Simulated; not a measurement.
# Charge state +1 of H_O in SiO2 (P4_2/mnm)

One charge state (+1) of a hydrogen on a lattice site in SiO2 (P4_2/mnm), run in a cell of 96 host atoms with 1 O taken out and 1 H put in.

Main program and level: unnamed code; plane-wave PAW DFT, r2SCAN; relaxation and single points of a defect supercell at fixed charge in a uniform background.

**1. The structure**

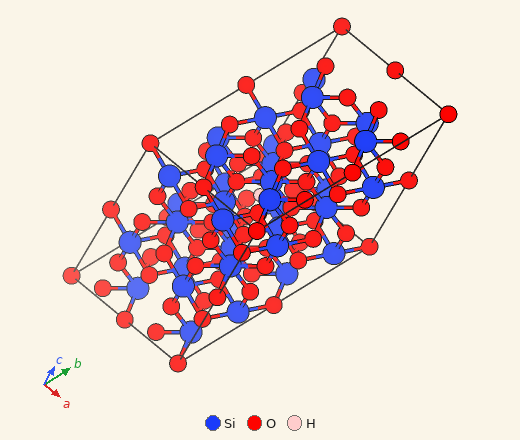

The starting structure, seen slightly off an axis (silicon blue, oxygen red, hydrogen pink). Bonds to atoms that aren't drawn are left out. Some periodic images of atoms are drawn too.

The cell holds 96 atoms: 32 Si, 63 O and 1 H. Its edges and angles: a = 9.926 Å, b = 9.926 Å, c = 11.836 Å, α = 53.4°, β = 53.4°, γ = 73.2°. It derives from SiO2 (space group P4_2/mnm). Nearest the centre at fractional (0.528, 0.722, 0.375): H81 at 0.00 Å, Si74 at 1.76 Å, Si85 at 1.76 Å, Si28 at 1.81 Å, O83 at 2.30 Å, O44 at 2.53 Å, O53 at 2.53 Å, O30 at 2.53 Å. The cell carries charge +1.

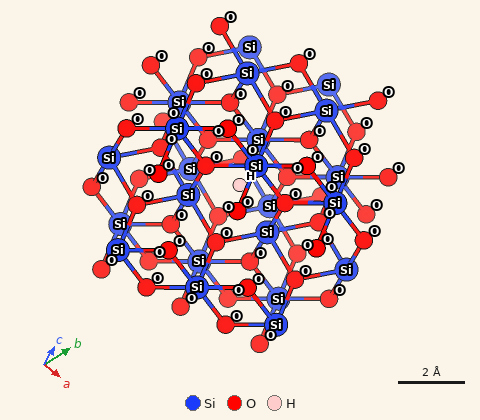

The atoms within 5 Å of the centre.

The host's dielectric constants go in as inputs: (3.41, 3.41, 3.58) for the electrons alone, (11.60, 11.60, 9.01) with the ions, computed on the host (DFPT, PBEsol, on the r2SCAN cell), and a cell off the functional's own equilibrium shifts the ionic part.

The cell's shortest repeat is 9.9 Å.

**2. Relaxation, r2SCAN**

Each atom starts 0.05 Å or so off its site in a random direction: a symmetric start keeps its symmetry, and would miss off-centre moves and Jahn–Teller distortions. Forces are taken at one point at (¼, ¼, ¼). The cell holds 1 electron fewer than the neutral one, with a uniform background that keeps it neutral on the whole.

qp1.relax/input.yaml reads:

```yaml
crystal:
  lattice:
    - [0.0, 4.18479536, 2.66840475]
    - [4.18479536, 0.0, 2.66840475]
    - [4.18479536, 4.18479536, 0.0]
  atoms:
    - { symbol: Si, position: [0.0, 0.0, 0.0] }
    - { symbol: Si, position: [0.5, 0.5, 0.5] }
    - { symbol: Si, position: [0.25, 0.25, 0.25] }
    - { symbol: Si, position: [0.75, 0.75, 0.75] }
    - { symbol: O, position: [0.0, 0.0, 0.30610335] }
    - { symbol: O, position: [0.5, 0.5, 0.80610335] }
    - { symbol: O, position: [0.0, 0.0, 0.69389665] }
    - { symbol: O, position: [0.5, 0.5, 0.19389665] }
    - { symbol: O, position: [0.05610335, 0.44389665, 0.75] }
    - { symbol: O, position: [0.55610335, 0.94389665, 0.25] }
    - { symbol: O, position: [0.44389665, 0.05610335, 0.75] }
    - { symbol: O, position: [0.94389665, 0.55610335, 0.25] }
  supercell: [2, 2, 2]
  defects: [{ substitution: { at: 80, symbol: H } }]
total_charge: 1
basis:
  ecutwfc: 500
  xc_grid: 2
hamiltonian:
  xc: r2scan
  pseudopotentials: { kind: paw, paw: { folder: soft_1 } }
kpoints:
  mp_grid: { grid: [1, 1, 1], shift: [0.25, 0.25, 0.25] }
scf:
  occupations: { method: fixed }
  max_iter: 60
output:
  forces: true
  charged_corrections: { epsilon: [3.41, 3.41, 3.58], static_epsilon: [11.6, 11.6, 9.01] }
relax:
  f_tol: 0.02
  max_steps: 80
  random_displacement: { amplitude: 0.05, seed: 786 }
checkpoint:
  write: "../qp1.relax.run"
  compress: false
  write_wavefunctions: true
  write_every: 100000
```

On the command line:

```
$ dft run input.yaml --threads 8 --pin off --max-ram 22609MiB --backend cpu --events-out ev --progress --plain --runs-dir out
```

Numbers of over 12 decimals in the logs are rounded to 6 here.

The log of the run:

```text
[... repeated set-up lines and file paths are left out, and long positions are rounded to six places ...]
Engine: dft, aarch64-unknown-linux-gnu
Pseudopotentials: kind: paw
Pseudopotential: Si, paw, valence charge 4, recommended cutoff 500 eV (meta_gga), soft_1/Si.paw
Pseudopotential: O, paw, valence charge 6, recommended cutoff 500 eV (meta_gga), soft_1/O.paw
Pseudopotential: H, paw, valence charge 1, recommended cutoff 500 eV (meta_gga), soft_1/H.paw
Functional definition: r2SCAN
  parameter k0 = 0.174
  parameter k1 = 0.065
  parameter a1 = 4.9479
  exchange = r2scan_x(k0 = k0, k1 = k1, a1 = a1)
  correlation = r2scan_c
Crystal: 96 atoms, lattice volume = 747.688 Å³
Basis set: ecut = 500 eV, 18959 PW (Γ), exchange–correlation on 150×150×180 points (8 copies of the dense FFT grid, shifted against one another)
Bands: 349, of which v1, the nominal top of the filled ones, is band 253 counted from 1 (252 counted from 0)
Symmetry: 1 space group operations
k-points: 1
Non-local potential: Si, projectors of the file, l = 0: 2, l = 1: 2, l = 2: 1
Non-local potential: O, projectors of the file, l = 0: 2, l = 1: 2, l = 2: 1
Non-local potential: H, projectors of the file, l = 0: 2, l = 1: 1
PAW form: soft (Blöchl's): semilocal exchange-correlation on the pseudo side does not see the compensation charge
PAW frozen core: Si, regenerated for the run's functional (the file was generated under x = pbe(κ = 0.804, μ = 0.219515), c = pbe(β = 0.066725))
PAW frozen core: O, regenerated for the run's functional (the file was generated under x = pbe(κ = 0.804, μ = 0.219515), c = pbe(β = 0.066725))
PAW one-centre angular grid: Si, 302 points (default); XC on 160 Gauss nodes
PAW one-centre angular grid: O, 302 points (default); XC on 160 Gauss nodes
PAW one-centre angular grid: H, 302 points (default); XC on 160 Gauss nodes
Initial density: superposition of atomic densities (chi_scale 0.1, normalization cell, long waves kept (reshape's long-wave potential 0.25 eV rms))
Initial wavefunctions: pseudopotential atomic-orbital guess
Functional: x = r2scan, c = r2scan; τ floored in thin density (d = 2e-4 eV/Å³)
SCF iter   1: F=—  HF=-56422.182161 eV  |F-HF|=—  |Δ(HF+E_count)|=         —  Δρ=1.51e-1  dr2=1.41e2  dr2_τ=1.79e1  ethr=3.10e-3  ⟨swp⟩=5.0  Hψ=1131  notcnv=0  defer=93
preconditioner: auto → Resta (q_TF=auto, 2.556 Å⁻¹)  ε∞=3.1  [insulator: Δε(μ)=5.540 eV  Ē_g=20.881 eV  n_scr=200 (ndim 8)  ℏωp=30.5 eV  f_vac=0.000  ε∞_Penn≈3.1]
SCF iter   2: F=—  HF=-56397.586429 eV  |F-HF|=—  |Δ(HF+E_count)|=    2.46e1  Δρ=5.21e-2  dr2=1.08e1  dr2_τ=2.53e0  ethr=3.10e-3  ⟨swp⟩=4.0  Hψ=804  notcnv=0  defer=94
SCF iter   3: F=—  HF=-56401.374105 eV  |F-HF|=—  |Δ(HF+E_count)|=    3.79e0  Δρ=2.48e-2  dr2=2.06e0  dr2_τ=1.71e-1  ethr=2.13e-3  ⟨swp⟩=3.0  Hψ=448  notcnv=0  defer=94
SCF iter   4: F=—  HF=-56401.861896 eV  |F-HF|=—  |Δ(HF+E_count)|=   4.88e-1  Δρ=2.84e-3  dr2=3.79e-2  dr2_τ=5.66e-3  ethr=4.08e-4  ⟨swp⟩=3.0  Hψ=451  notcnv=0  defer=94
SCF iter   5: F=—  HF=-56401.857810 eV  |F-HF|=—  |Δ(HF+E_count)|=   4.09e-3  Δρ=7.57e-4  dr2=2.51e-3  dr2_τ=4.80e-4  ethr=7.49e-6  ⟨swp⟩=3.0  Hψ=512  notcnv=0  defer=94
SCF iter   6: F=—  HF=-56401.858309 eV  |F-HF|=—  |Δ(HF+E_count)|=   4.98e-4  Δρ=1.84e-4  dr2=2.09e-4  dr2_τ=1.78e-5  ethr=4.96e-7  ⟨swp⟩=2.0  Hψ=539  notcnv=0  defer=94
SCF iter   7: F=-56401.858302 eV  HF=-56401.858303 eV  |F-HF|=1.32e-6  |Δ(HF+E_count)|=   5.86e-6  Δρ=3.45e-5  dr2=4.76e-6  dr2_τ=7.28e-7  ethr=1.98e-9  ⟨swp⟩=3.0  Hψ=1367  notcnv=0
SCF 1 converged in 7 iterations: F = -56401.858302 eV  dr2 = 4.76e-6
  greatest PAW one-centre occupation: 0.870 electrons in one spin orbital (limit 2), on the O atom at site 30 (counted from 0), in its partial waves of l = 0
relax step   1: F+E_penalty+E_count = -56401.85830160 eV  Δ(F+E_penalty+E_count) = +0.000e0 eV  max|allowed force component| = 3.892e0 eV/Å  Δτ_max = 0.0000 Å  (7 SCF iters, dr2 threshold 1.00e-5 eV, accepted)
[... the SCF cycles and remarks between the steps are left out from here to the last step ...]
relax step   2: F+E_penalty+E_count = -56404.50647676 eV  Δ(F+E_penalty+E_count) = -2.648e0 eV  max|allowed force component| = 2.212e0 eV/Å  Δτ_max = 0.0876 Å  (6 SCF iters, dr2 threshold 1.00e-4 eV, accepted)
relax step   3: F+E_penalty+E_count = -56405.90037699 eV  Δ(F+E_penalty+E_count) = -1.394e0 eV  max|allowed force component| = 7.195e-1 eV/Å  Δτ_max = 0.0958 Å  (6 SCF iters, dr2 threshold 1.00e-4 eV, accepted)
relax step   4: F+E_penalty+E_count = -56406.06045094 eV  Δ(F+E_penalty+E_count) = -1.601e-1 eV  max|allowed force component| = 1.197e-1 eV/Å  Δτ_max = 0.0382 Å  (5 SCF iters, dr2 threshold 5.48e-5 eV, accepted)
relax step   5: F+E_penalty+E_count = -56406.06730199 eV  Δ(F+E_penalty+E_count) = -6.851e-3 eV  max|allowed force component| = 2.725e-2 eV/Å  Δτ_max = 0.0234 Å  (5 SCF iters, dr2 threshold 8.96e-7 eV, accepted)
SCF iter   1: F=—  HF=-56406.066749 eV  |F-HF|=—  |Δ(HF+E_count)|=         —  Δρ=1.47e-4  dr2=1.18e-4  dr2_τ=7.13e-4  ethr=2.33e-7  ⟨swp⟩=4.0  Hψ=682  notcnv=0  defer=94
SCF iter   2: F=—  HF=-56406.066782 eV  |F-HF|=—  |Δ(HF+E_count)|=   3.22e-5  Δρ=8.23e-5  dr2=3.67e-5  dr2_τ=1.25e-6  ethr=2.34e-8  ⟨swp⟩=2.0  Hψ=540  notcnv=0  defer=92
SCF iter   3: F=—  HF=-56406.067459 eV  |F-HF|=—  |Δ(HF+E_count)|=   6.78e-4  Δρ=1.77e-5  dr2=1.17e-6  dr2_τ=2.86e-7  ethr=7.26e-9  ⟨swp⟩=2.0  Hψ=493  notcnv=0  defer=92
SCF iter   4: F=—  HF=-56406.067459 eV  |F-HF|=—  |Δ(HF+E_count)|=   1.39e-7  Δρ=7.22e-6  dr2=1.81e-7  dr2_τ=1.93e-8  ethr=2.31e-10  ⟨swp⟩=2.0  Hψ=509  notcnv=0  defer=92
SCF iter   5: F=-56406.067460 eV  HF=-56406.067460 eV  |F-HF|=1.70e-8  |Δ(HF+E_count)|=   7.17e-8  Δρ=2.34e-6  dr2=2.75e-8  dr2_τ=5.32e-9  ethr=1.98e-11  ⟨swp⟩=4.0  Hψ=1048  notcnv=0
SCF 6 converged in 5 iterations: F = -56406.067460 eV  dr2 = 2.75e-8
relax step   6: F+E_penalty+E_count = -56406.06745951 eV  Δ(F+E_penalty+E_count) = -1.575e-4 eV  max|allowed force component| = 4.286e-3 eV/Å  Δτ_max = 0.0018 Å  (5 SCF iters, accepted)
NSCF: frozen V_eff on 1 k-points
the band table was solved once a step of the walk had ended and its energy, with any forces and stress, was formed, with the checks that follow a solve (1826 applications of the Hamiltonian). They found nothing against the state; [...]
iter 1 solved again at ethr=5.45e-12 eV; its pass at ethr=3.10e-3 eV (dr2=2.76e-8 eV) is discarded
SCF iter   1: F=—  HF=-56406.067460 eV  |F-HF|=—  |Δ(HF+E_count)|=         —  Δρ=2.34e-6  dr2=2.75e-8  dr2_τ=5.32e-9  ethr=5.45e-12  ⟨swp⟩=1.0  Hψ=971  notcnv=0
SCF iter   2: F=-56406.067460 eV  HF=-56406.067460 eV  |F-HF|=1.15e-9  |Δ(HF+E_count)|=   4.86e-9  Δρ=7.42e-7  dr2=3.15e-9  dr2_τ=3.88e-10  ethr=5.44e-12  ⟨swp⟩=4.0  Hψ=832  notcnv=0
SCF 7 converged in 2 iterations: F = -56406.067460 eV  dr2 = 3.15e-9
NSCF: frozen V_eff on 1 k-points
the band table was solved once a step of the walk had ended and its energy, with any forces and stress, was formed, with the checks that follow a solve (1126 applications of the Hamiltonian). They found nothing against the state; [...]
SCF converged after 2 iterations
Free energy (F): -56406.067460 eV
Harris-Foulkes:  -56406.067460 eV  (|F-HF|=1.15e-9)
Internal energy: -56406.067460 eV  (E = F + TS)
E sigma→0 (E₀):  -56406.067460 eV
Fermi energy:    9.854808 eV
--- Per-component energies (eV) ---
  E_band       = 610.362011
  E_kinetic    = 12514.264019
  E_local      = -19416.129240  (includes V_loc(G=0)·N_el)
  E_nonlocal   = 3871.073358
  E_hartree    = 7187.302331
  E_xc         = -6277.991329
  E_vxc        = -8249.266353  (∫ρ·V_xc dr)
  E_paw        = -27031.941845  (= ΣΔE_a)
  E_vpaw       = -2974.605721  (= ΣTr[D̂ρ^β])
  E_aug_tail   = 0.019738  (compensation charges beyond the density's cutoff)
  E_vtau       = 490.401422  (kinetic-family band-sum trace: ∫τ·v_τ [+ j·A + Jᵃ·Aᵃ] dr)
  E_ewald      = -27248.206342
  E_core_change = -4.458150  (= ΣΔE_core)
  E_smearing   = -0.000000  (= −TS)
  E_closure    = -0.000000  (closes the sum)
  E_deformation_potential = 19.114578  (in the stress; not in F)
  Σ components = -56406.067460   (vs F -56406.067460, Δ=0.00e0)
--- Forces (eV/Å), atoms counted from 1 ---
  atom   1  Si    -0.00134179    -0.00013230    -0.00079265
  atom   2  Si     0.00198151    -0.00257455     0.00125253
  [... 25 atoms left out ...]
  atom  28  Si    -0.00426765     0.00339527    -0.00228002
  [... 1 atom left out ...]
  atom  30  O      0.00129767    -0.00051452     0.00047981
  [... 22 atoms left out ...]
  atom  53  O      0.00155789     0.00229155    -0.00110991
  [... 20 atoms left out ...]
  atom  74  Si    -0.00208861    -0.00083737    -0.00036267
  [... 3 atoms left out ...]
  atom  78  O      0.00182580    -0.00059579     0.00136157
  atom  79  O      0.00008262     0.00018406    -0.00191423
  atom  80  O     -0.00247787    -0.00115703     0.00277546
  atom  81  H     -0.00145999     0.00373290     0.00055981
  [... 1 atom left out ...]
  atom  83  O     -0.00038244     0.00110106    -0.00100925
  [... 1 atom left out ...]
  atom  85  Si    -0.00267229     0.00046208     0.00121841
  [... 11 atoms left out ...]
  max |Σ_I F_I| component: 6.20e-3 eV/Å
--- Charged-cell corrections in eV (Makov–Payne, q = +1.000 e, ε = [11.600, 11.600, 9.010]) ---
  F (periodic)     = -56406.067460  (uncorrected; the corrections below are reported, never added to it)
  E_corr1          = +0.214881  (monopole, q²α_M/2ε̄L, of the cell on which ε is isotropic)
  F Makov-Payne    = -56405.852579  (F + E_corr1; no measured alignment; for a localised charge, not one spread in a band: unchecked)
  no potential alignment in this run, which stands beside a crystal: run the host's input off dft write-host-input, and read the two finished runs by dft place-levels (neither reads a slab, a wire or a sheet, whose cell leaves a vacuum)
--- Band table (eV) ---
  k-point 0: bands = ["-13.4027", "-12.7310", "-12.5474", "-12.4487", [... 341 left out ...] "23.7881", "23.8206", "23.8524", "23.8909"]
--- Relaxed structure (6 steps of the walk, 6 accepted, 0 SCFs on fresh bases) ---
  F+E_penalty+E_count = -56406.06745951 eV   max|allowed force component| = 4.286e-3 eV/Å
  atoms:
    - { symbol: Si, position: [0.000738, 0.001375, -0.001120] }
    - { symbol: Si, position: [0.248253, 0.255959, 0.247820] }
    [... 25 atoms left out ...]
    - { symbol: Si, position: [0.357104, 0.893436, 0.374648] }
    [... 1 atom left out ...]
    - { symbol: O, position: [0.255415, 0.752171, 0.400694] }
    [... 22 atoms left out ...]
    - { symbol: O, position: [0.498574, -0.005248, 0.157721] }
    [... 20 atoms left out ...]
    - { symbol: Si, position: [0.758743, 0.747337, 0.246895] }
    [... 3 atoms left out ...]
    - { symbol: O, position: [0.747240, 0.750002, 0.402213] }
    - { symbol: O, position: [0.500515, 0.503282, 0.347115] }
    - { symbol: O, position: [0.747328, 0.749877, 0.100526] }
    - { symbol: H, position: [0.538272, 0.712238, 0.374638] }
    [... 1 atom left out ...]
    - { symbol: O, position: [0.722332, 0.528181, 0.374668] }
    [... 1 atom left out ...]
    - { symbol: Si, position: [0.503178, 0.491737, 0.502464] }
    [... 11 atoms left out ...]
```

It took 74 s on 8 threads of Arm Neoverse V2, shared host; peak memory 2.4 GiB.

Step by step:

| step | energy less that of the first step (eV) | largest force component (eV/Å) |
| --- | --- | --- |
| 1 | 0.0000 | 3.8923 |
| 2 | -2.6482 | 2.2120 |
| 3 | -4.0421 | 0.7195 |
| 4 | -4.2021 | 0.1197 |
| 5 | -4.2090 | 0.0272 |
| 6 | -4.2092 | 0.0043 |

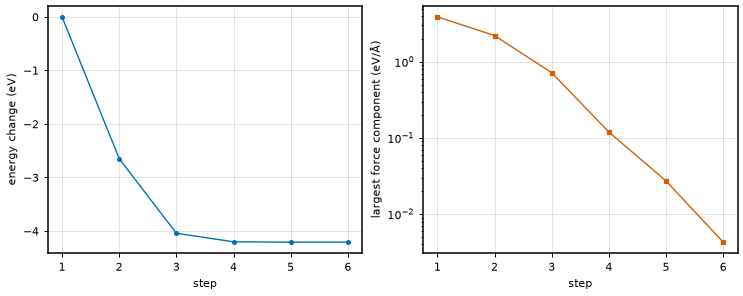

Energy and largest force along the relaxation.

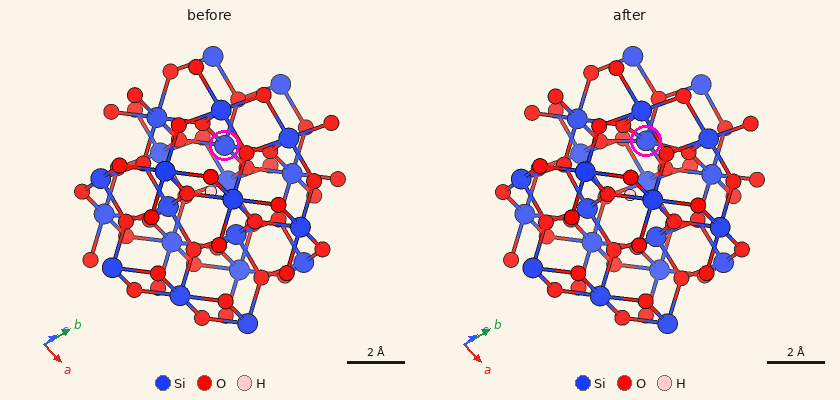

Before and after: the atoms that start within 5 Å of the centre. Si28, which moves most, is ringed if it is among them.

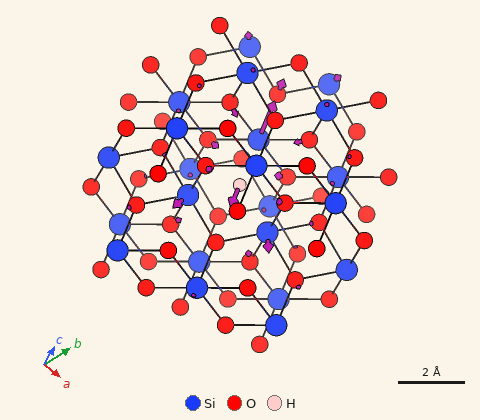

Displacements in the relaxation from the typed sites near the centre, exaggerated, the mean shift taken out; the longest in the cell stands for 0.21 Å.

The atoms that moved most (Å, from the sites as typed, ahead of the random displacement, the mean shift of all atoms taken out):

| atom | dx | dy | dz | length |
| --- | --- | --- | --- | --- |
| Si28 | 0.149 | -0.149 | 0.000 | 0.211 |
| H81 | -0.086 | 0.086 | 0.000 | 0.122 |
| Si85 | -0.051 | 0.050 | -0.030 | 0.077 |
| Si74 | -0.050 | 0.050 | 0.030 | 0.077 |
| O11 | 0.049 | -0.049 | 0.000 | 0.069 |
| O44 | -0.031 | 0.007 | 0.039 | 0.050 |
| O53 | -0.007 | 0.030 | -0.038 | 0.049 |
| O30 | -0.004 | 0.029 | 0.038 | 0.048 |

The largest force component ends at 0.0043 eV/Å, within the tolerance of 0.02 eV/Å. The energy fell by 4.21 eV, counted from the randomly displaced start.

Neighbours of H81 at the end:

| atom | distance (Å) |
| --- | --- |
| Si74 | 1.750 |
| Si85 | 1.751 |
| Si28 | 2.145 |
| O83 | 2.179 |
| O80 | 2.439 |
| O79 | 2.439 |
| O89 | 2.439 |
| O78 | 2.440 |

[end of part 1 of 2]

[Logs are printed without paths, hosts, clocks, repeated set-up lines and the standing remarks that a program may print on its own settings, such as how far it seeks lower states.]

[Hosts, paths, dates, database ids (printed as entryN), source tags and the programs' standing remarks are cut or masked in the printed files.]

[A defect's name tells the site on which it was built; relaxed atoms can leave that site.]

[For some hosts the program warned that the k-mesh of the response run may be too coarse for force constants and the static dielectric constant; such warnings are not shown here.]
